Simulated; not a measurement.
# Phonons of CdO, coloured by their Grüneisen parameters

Monteponite (CdO) in the cubic space group Fm3̄m, with a = 4.690 Å. Phonons computed with PBEsol by density-functional perturbation theory on 4 × 4 × 4 wavevectors (a plane-wave cutoff of 420 eV and 16 × 16 × 16 k-points).

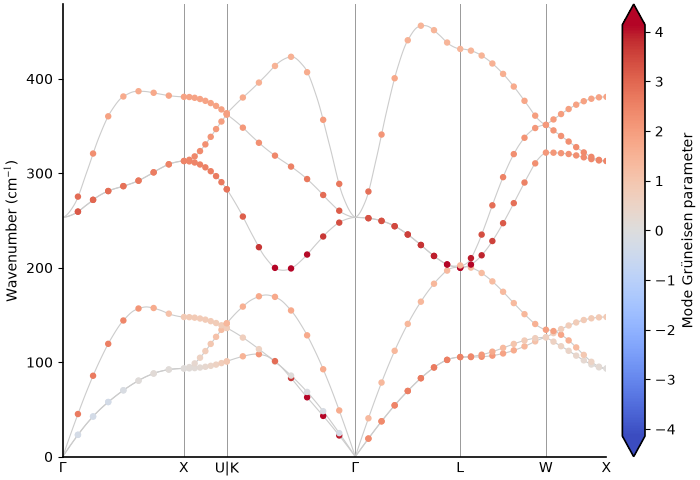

The Grüneisen parameter of a mode, −d ln ω / d ln V, tells how its frequency responds to a change of volume; here it comes from phonons at 98.5 and 101.5 % of the volume. Apart from Γ itself it runs on this path from −0.32 (between Γ and X, about 25 % of the way from Γ, 42.5 cm⁻¹) to 4.37 (between Γ and K, about 50 % of the way from Γ, 199 cm⁻¹).

Run time: 3.4 min on 8 threads of Arm Neoverse V1, shared host (DFPT phonons, PBEsol, CdO, 2 atoms, k-mesh 16×16×16, cutoff 420 eV, q-mesh 4×4×4).
